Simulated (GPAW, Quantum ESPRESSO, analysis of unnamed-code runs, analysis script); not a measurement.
**LiCl (Fm-3m):V_Cl, transition levels from a 54-atom cell (Quantum ESPRESSO)**

At which Fermi levels does V_Cl in LiCl (Fm-3m) change its charge? Model: a cell of 54 host atoms with 1 Cl taken out.

Calculated with Quantum ESPRESSO 7.5; Quantum ESPRESSO plane-wave DFT, PBEsol, GBRV 1.5 PBEsol potentials.

## (1) The structure

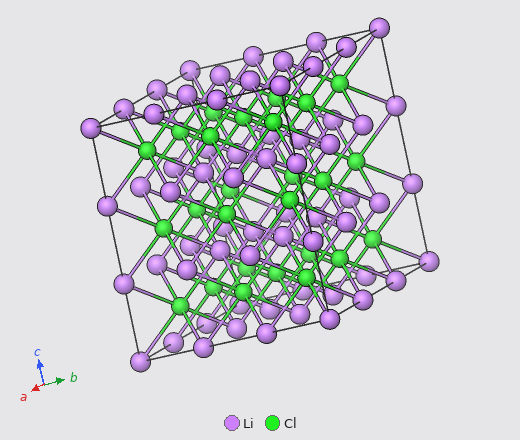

The starting structure, seen slightly off an axis (lithium purple, chlorine green). Bonds to atoms that aren't drawn are left out. Some periodic images of atoms are drawn too.

The cell holds 53 atoms: 27 Li and 26 Cl. Cell: a = 10.740 Å, b = 10.740 Å, c = 10.740 Å, α = 60.0°, β = 60.0°, γ = 60.0°. It derives from LiCl (space group Fm-3m). Nearest the centre at fractional (0.500, 0.500, 0.500): Li46 at 2.53 Å, Li50 at 2.53 Å, Li34 at 2.53 Å, Li28 at 2.53 Å, Li44 at 2.53 Å, Li32 at 2.53 Å, Cl26 at 3.58 Å, Cl24 at 3.58 Å.

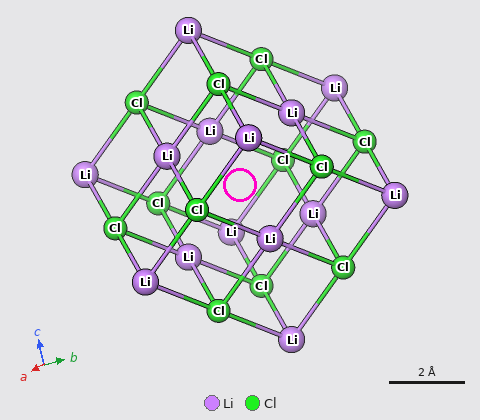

The atoms within 5 Å of the centre. A ring marks the centre wherever it is empty.

Coordinates:

```xyz
53
Lattice="0.0000 7.5947 7.5947 7.5947 0.0000 7.5947 7.5947 7.5947 0.0000" Properties=species:S:1:pos:R:3 pbc="T T T"
Li    0.0000    0.0000    0.0000
Cl    2.5316    2.5316    2.5316
Li    2.5316    2.5316    0.0000
Cl    5.0631    5.0631    2.5316
Li    5.0631    5.0631    0.0000
Cl    7.5947    7.5947    2.5316
Li    2.5316    0.0000    2.5316
Cl    5.0631    2.5316    5.0631
Li    5.0631    2.5316    2.5316
Cl    7.5947    5.0631    5.0631
Li    7.5947    5.0631    2.5316
Cl   10.1262    7.5947    5.0631
Li    5.0631    0.0000    5.0631
Cl    7.5947    2.5316    7.5947
Li    7.5947    2.5316    5.0631
Cl   10.1262    5.0631    7.5947
Li   10.1262    5.0631    5.0631
Cl   12.6578    7.5947    7.5947
Li    0.0000    2.5316    2.5316
Cl    2.5316    5.0631    5.0631
Li    2.5316    5.0631    2.5316
Cl    5.0631    7.5947    5.0631
Li    5.0631    7.5947    2.5316
Cl    7.5947   10.1262    5.0631
Li    2.5316    2.5316    5.0631
Cl    5.0631    5.0631    7.5947
Li    5.0631    5.0631    5.0631
Li    7.5947    7.5947    5.0631
Cl   10.1262   10.1262    7.5947
Li    5.0631    2.5316    7.5947
Cl    7.5947    5.0631   10.1262
Li    7.5947    5.0631    7.5947
Cl   10.1262    7.5947   10.1262
Li   10.1262    7.5947    7.5947
Cl   12.6578   10.1262   10.1262
Li    0.0000    5.0631    5.0631
Cl    2.5316    7.5947    7.5947
Li    2.5316    7.5947    5.0631
Cl    5.0631   10.1262    7.5947
Li    5.0631   10.1262    5.0631
Cl    7.5947   12.6578    7.5947
Li    2.5316    5.0631    7.5947
Cl    5.0631    7.5947   10.1262
Li    5.0631    7.5947    7.5947
Cl    7.5947   10.1262   10.1262
Li    7.5947   10.1262    7.5947
Cl   10.1262   12.6578   10.1262
Li    5.0631    5.0631   10.1262
Cl    7.5947    7.5947   12.6578
Li    7.5947    7.5947   10.1262
Cl   10.1262   10.1262   12.6578
Li   10.1262   10.1262   10.1262
Cl   12.6578   12.6578   12.6578
```

The host's dielectric constants go in as inputs: 3.07 for the electrons alone, 11.74 with the ions, from a response run on this crystal (DFPT, PBEsol, ph.x of Quantum ESPRESSO) at that run's own cell.

The cell's shortest repeat is 10.7 Å.

## (2) Quantum ESPRESSO: the charge states

Each charge needs its own total energy at its own relaxed structure. The first state starts from small random displacements of the atoms near the defect, and the others from the structure of a charge already relaxed. A uniform background keeps charged cells neutral.

Method: Quantum ESPRESSO plane-wave DFT, PBEsol, GBRV 1.5 PBEsol potentials. One state in full; the table below says how the others differ.

File pw.in:

```
&CONTROL
  calculation = 'relax'
  prefix = 'pwscf'
  outdir = './tmp'
  pseudo_dir = './pseudo'
  tprnfor = .true.
  disk_io = 'low'
  nstep = 70
  forc_conv_thr = 0.00078
  etot_conv_thr = 0.0001
/
&SYSTEM
  ibrav = 0
  nat = 53
  ntyp = 2
  ecutwfc = 40
  ecutrho = 324
  nbnd = 136
  occupations = 'fixed'
  tot_charge = -1
  nosym = .true.
/
&ELECTRONS
  conv_thr = 5d-08
  electron_maxstep = 100
  mixing_beta = 0.5
/
&IONS
  ion_dynamics = 'bfgs'
/
ATOMIC_SPECIES
Li     6.9400 li_pbesol_v1.4.uspp.F.UPF
Cl    35.4500 cl_pbesol_v1.4.uspp.F.UPF
CELL_PARAMETERS angstrom
   0.0000000000    7.5946750278    7.5946750278
   7.5946750278    0.0000000000    7.5946750278
   7.5946750278    7.5946750278    0.0000000000
ATOMIC_POSITIONS crystal
Li     0.0000000000    0.0000000000    0.0000000000
Cl     0.1666666667    0.1666666667    0.1666666667
[... 13 atom lines left out ...]
Cl     0.1683201779    0.8317871849    0.5043174069
[... 5 atom lines left out ...]
Cl     0.5055031425    0.1659851675    0.4968927146
[... 1 atom line left out ...]
Cl     0.5055033345    0.1661593013    0.8312349107
[... 1 atom line left out ...]
Cl     0.4959189489    0.4976913319    0.1705485786
[... 1 atom line left out ...]
Li     0.3298165255    0.3327606208    0.6653733706
Cl     0.4978147699    0.5038713719    0.8291616759
[... 2 atom lines left out ...]
Li     0.3303415304    0.6641512606    0.3386266658
[... 1 atom line left out ...]
Li     0.3368221507    0.6676568545    0.6612522466
[... 9 atom lines left out ...]
Li     0.6664364027    0.3321850688    0.3385514805
Cl     0.8306992588    0.4989072459    0.4981040142
Li     0.6711828249    0.3350107921    0.6642602443
[... 3 atom lines left out ...]
Li     0.6680542376    0.6677206310    0.3277924660
[... 2 atom lines left out ...]
Cl     0.8333333333    0.8333333333    0.8333333333
K_POINTS crystal
1
0.25 0.25 0.25 1.0
```

File pp_potential.in:

```
&INPUTPP
  prefix = 'pwscf'
  outdir = './tmp'
  filplot = 'potential.dat'
  plot_num = 11
/
&PLOT
  nfile = 1
  filepp(1) = 'potential.dat'
  iflag = 3
  output_format = 6
  fileout = 'potential.cube'
/
```

Started as:

```sh
> OMP_NUM_THREADS=1 mpirun -n 4 pw.x -in pw.in > pw.out
> OMP_NUM_THREADS=1 mpirun -n 4 pp.x -in pp_potential.in > pp_potential.out
```

The log of the run:

```text
[shortened: banners, details of potentials and solvers, and blank lines are left out]
     bravais-lattice index     =            0
     lattice parameter (alat)  =      20.2966  a.u.
     unit-cell volume          =    5912.2690 (a.u.)^3
     number of atoms/cell      =           53
     number of atomic types    =            2
     number of electrons       =       264.00
     number of Kohn-Sham states=          136
     kinetic-energy cutoff     =      40.0000  Ry
     charge density cutoff     =     324.0000  Ry
     scf convergence threshold =      5.0E-08
     mixing beta               =       0.5000
     number of iterations used =            8  plain     mixing
     energy convergence thresh.=      1.0E-04
     force convergence thresh. =      7.8E-04
     Exchange-correlation= SLA  PW   PSX  PSC
                           (   1   4  10   8   0   0   0)
     nstep                     =           70
     crystal axes: (cart. coord. in units of alat)
               a(1) = (   0.000000   0.707107   0.707107 )
               a(2) = (   0.707107   0.000000   0.707107 )
               a(3) = (   0.707107   0.707107   0.000000 )
     PseudoPot. # 1 for Li read from file:
     li_pbesol_v1.4.uspp.F.UPF
     Pseudo is Ultrasoft, Zval =  3.0
     PseudoPot. # 2 for Cl read from file:
     cl_pbesol_v1.4.uspp.F.UPF
     Pseudo is Ultrasoft + core correction, Zval =  7.0
[...]
atomic species   valence    mass     pseudopotential
     Li                3.00     6.94000     Li( 1.00)
     Cl                7.00    35.45000     Cl( 1.00)
     No symmetry found
     site n.     atom                  positions (alat units)
[...]
Total force =     0.002640     Total SCF correction =     0.000082
[...]
number of scf cycles    =  17
     number of bfgs steps    =  16
     energy             old  =   -1257.7347722594 Ry
     energy             new  =   -1257.7348920069 Ry
     CASE: energy            _new < energy            _old
     new trust radius        =       0.0104350491 bohr
[...]
ATOMIC_POSITIONS (crystal)
Li               0.0004587216       -0.0000649376        0.0002066499
[...]
Self-consistent Calculation
     iteration #  1     ecut=    40.00 Ry     beta= 0.50
     total energy              =   -1257.73490922 Ry
     estimated scf accuracy    <       0.00004500 Ry
     iteration #  2     ecut=    40.00 Ry     beta= 0.50
[...]
total energy              =   -1257.73492304 Ry
     estimated scf accuracy    <          8.6E-09 Ry
     iteration #  7     ecut=    40.00 Ry     beta= 0.50
[...]
k = 0.1768 0.1768 0.1768 ( 25296 PWs)   bands (ev):
   -41.1835 -41.1817 -41.1810 -41.1791 -41.1751 -41.1746 -41.1732 -41.1724
[...]
highest occupied, lowest unoccupied level (ev):     5.9146    8.3082
!    total energy              =   -1257.73492304 Ry
     estimated scf accuracy    <          2.7E-10 Ry
[...]
convergence has been achieved in   7 iterations
     Forces acting on atoms (cartesian axes, Ry/au):
     atom    1 type  1   force =    -0.00008547   -0.00016023   -0.00007002
[...]
Total force =     0.002030     Total SCF correction =     0.000048
[...]
bfgs converged in  18 scf cycles and  17 bfgs steps
[...]
End of BFGS Geometry Optimization
     Final energy             =   -1257.7349230423 Ry
[...]
ATOMIC_POSITIONS (crystal)
Li               0.0004587216       -0.0000649376        0.0002066499
[...]
JOB DONE.
```

The job ended after 18 min (4 MPI ranks of Arm Neoverse V2, shared host; peak memory 2.9 GiB).

The runs, on 4 MPI ranks of Arm Neoverse V2, shared host:

| charge | moment held (μB) | k-points | occupations | outcome | force calls | largest force component (eV/Å) | time |
| --- | --- | --- | --- | --- | --- | --- | --- |
| −1 | no spin | one point at (¼, ¼, ¼) | fixed | converged | 18 | 0.0093 | 18 min |
| +1 | no spin | one point at (¼, ¼, ¼) | fixed | converged | 17 | 0.019 | 17 min |
| 0 | 1 | one point at (¼, ¼, ¼) | fixed | converged | 17 | 0.019 | 34 min |

## (3) Corrections and levels

A charged cell interacts with its periodic copies and the background. The energy of a point charge, screened by the host's static dielectric constant, removes the leading part. The potential at far atoms (Gaussian weight of 0.7 Å), less the host's and less the model's, gives a shift, which enters times the charge.

The host is the defect-free supercell at the same k-points; band edges come from the unit cell, dense mesh. Chemical potentials: Cl (Cl2 molecule) and Li (bcc), in the same program.

Quantum ESPRESSO, by state, in eV:

| charge | moment (μB) | energy over the host, electrons at the valence top | point-charge term | shift at far sites | its spread | correction |
| --- | --- | --- | --- | --- | --- | --- |
| −1 | 0 | 460.466 | 0.185 | -0.231 | 0.039 | 0.416 |
| +1 | 0 | 451.804 | 0.185 | -0.215 | 0.042 | -0.030 |
| 0 | 1 | 456.088 | 0.000 | -0.225 | 0.004 | 0.000 |

Potentials at atomic sites for charge −1, some of the atoms:

| atom | distance from the model charge, at the starting site (Å) | potential less the host's (eV) | point-charge model (eV) |
| --- | --- | --- | --- |
| Li34 | 2.186 | 0.394 | 0.205 |
| Li46 | 2.207 | 0.383 | 0.200 |
| Cl16 | 3.588 | -0.241 | 0.011 |
| Cl31 | 3.592 | -0.245 | 0.010 |
| Cl43 | 3.593 | -0.240 | 0.010 |
| Cl22 | 3.595 | -0.238 | 0.010 |
| Li25 | 4.354 | -0.347 | -0.032 |
| Li21 | 4.359 | -0.347 | -0.032 |
| Li52 | 4.362 | -0.349 | -0.033 |
| Cl6 | 5.064 | -0.129 | -0.062 |
| Cl49 | 5.068 | -0.128 | -0.062 |
| Li3 | 5.661 | -0.276 | -0.059 |
| Li23 | 5.662 | -0.290 | -0.059 |
| Li19 | 5.663 | -0.279 | -0.059 |
| Li38 | 5.665 | -0.290 | -0.059 |
| Cl2 | 6.198 | -0.322 | -0.062 |
| Cl4 | 6.200 | -0.326 | -0.062 |
| Cl35 | 6.201 | -0.323 | -0.062 |

Levels between the charges obtained, the lowest state of each, in eV from the valence top:

| level | corrected | uncorrected |
| --- | --- | --- |
| (+1/0) | 4.314 | 4.284 |
| (0/−1) | 4.794 | 4.378 |

Limit set by the element alone; other compounds of these elements are not counted. Chemical potentials from the elements' reference states: Cl 0.00 eV, Li -3.77 eV. Formation energy by charge state (Cl-rich; gap 6.35 eV):

| charge | at valence top (eV) | at conduction bottom (eV) | correction included (eV) |
| --- | --- | --- | --- |
| +1 | 0.11 | 6.46 | -0.03 |
| 0 | 4.43 | 4.43 | 0.00 |
| −1 | 9.22 | 2.87 | 0.42 |

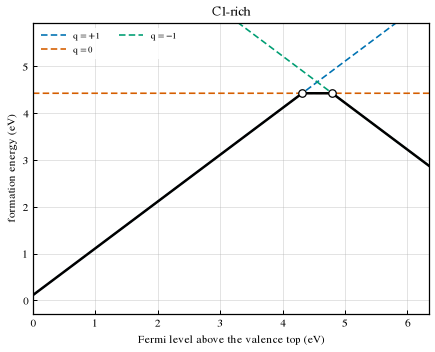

Formation energy against Fermi level; the thick line follows the lowest charge state and circles mark the transition levels.

Limit set by the element alone; other compounds of these elements are not counted. Chemical potentials from the elements' reference states: Li 0.00 eV, Cl -3.77 eV. Formation energies (Li-rich), with the Fermi level at the valence top and at the conduction bottom (gap 6.35 eV):

| charge | at valence top (eV) | at conduction bottom (eV) | correction included (eV) |
| --- | --- | --- | --- |
| +1 | -3.66 | 2.69 | -0.03 |
| 0 | 0.66 | 0.66 | 0.00 |
| −1 | 5.45 | -0.90 | 0.42 |

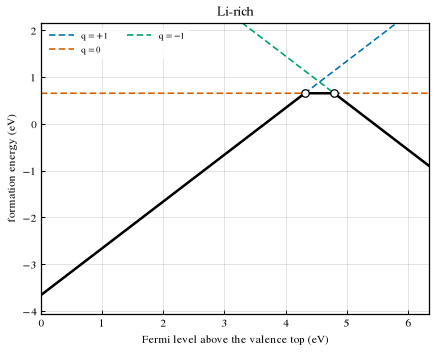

Formation energy against Fermi level; the thick line follows the lowest charge state and circles mark the transition levels.

## (4) Summary of results

- gap of the host: 6.35 eV
- level (plus 1/0): 4.31 eV above the valence top
- level (0/minus 1): 4.79 eV above the valence top
- formation energy at charge plus 1, Fermi level at the valence top, the exchanged atoms from their elements: 0.11 eV
- formation energy at charge 0, Fermi level at the valence top, the exchanged atoms from their elements: 4.43 eV
- formation energy at charge minus 1, Fermi level at the valence top, the exchanged atoms from their elements: 9.22 eV

In words: With Quantum ESPRESSO, V_Cl has (+1/0) at 4.31 and (0/−1) at 4.79 eV above the valence top, in a gap of 6.35 eV (charges −1 to +1 were run). The largest correction, 0.416 eV at charge −1, is 0.185 eV from the point charge and 0.231 eV from the shift. At this k-point the host supercell misses the unit cell's energy on a dense mesh by 0.016 eV an atom, so the levels may move on a mesh. Under Li-rich conditions the lowest formation energy of the charges run is negative for Fermi levels from 0.00 to 3.66 eV and from 5.45 to 6.35 eV. The elemental reference is the Cl2 molecule, taken at 0 K, with no correction of the binding and no zero-point energy. Keep in mind: one k-point off the zone centre stands for the whole zone; PBEsol makes the gap too small and tends to spread out bound carriers.

[Logs are printed without paths, hosts, clocks, repeated set-up lines and the standing remarks that a program may print on its own settings, such as how far it seeks lower states.]

[Hosts, paths, dates, database ids (printed as entryN), source tags and the programs' standing remarks are cut or masked in the printed files.]

[Where a table of states has a column of steps, it counts the stored structures, which are thinned; the runs took as many ionic steps or more.]

[For some hosts the program warned that the k-mesh of the response run may be too coarse for force constants and the static dielectric constant; such warnings are not shown here.]
